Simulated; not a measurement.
# Electron bands of AgCl

Chlorargyrite (AgCl) in the cubic space group Fm3̄m, a = 5.511 Å. The plot shows bands calculated with the PBE functional (a plane-wave cutoff of 420 eV and 8 × 8 × 8 k-points). Dots are the computed points. Zero is the top of the valence band.

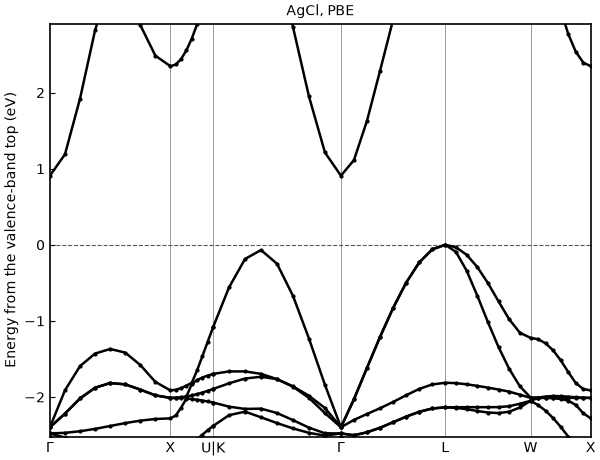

Along this path the valence-band top lies at L and the conduction-band bottom at Γ. That makes an indirect gap of 0.91 eV. Vertical transitions start at 3.05 eV, between Γ and K (about 13 % of the way from Γ). PBE as a rule gives too small a gap, so the measured one is probably larger. Spin–orbit coupling isn't included.

```
point  highest filled (eV)  lowest empty (eV)  difference (eV)
    Γ                −2.40               0.91             3.31
    X                −1.91               2.35             4.26
    U                −1.08               3.60             4.68
    K                −1.08               3.60             4.68
    L                 0.00               4.18             4.18
    W                −1.22               4.22             5.44
```

Some of these levels lie outside the frame of the plot.

Run times and hardware (PBE+D3(BJ), AgCl, 2 atoms, k-mesh 8×8×8, cutoff 420 eV), all on 4 threads of Arm Neoverse V1, shared host:

| run | dense mesh | wall time |
| --- | --- | --- |
| SCF | – | 0.78 s |
| SCF, dense-mesh levels and bands, from a saved state | 18×18×18 | 2.3 s |
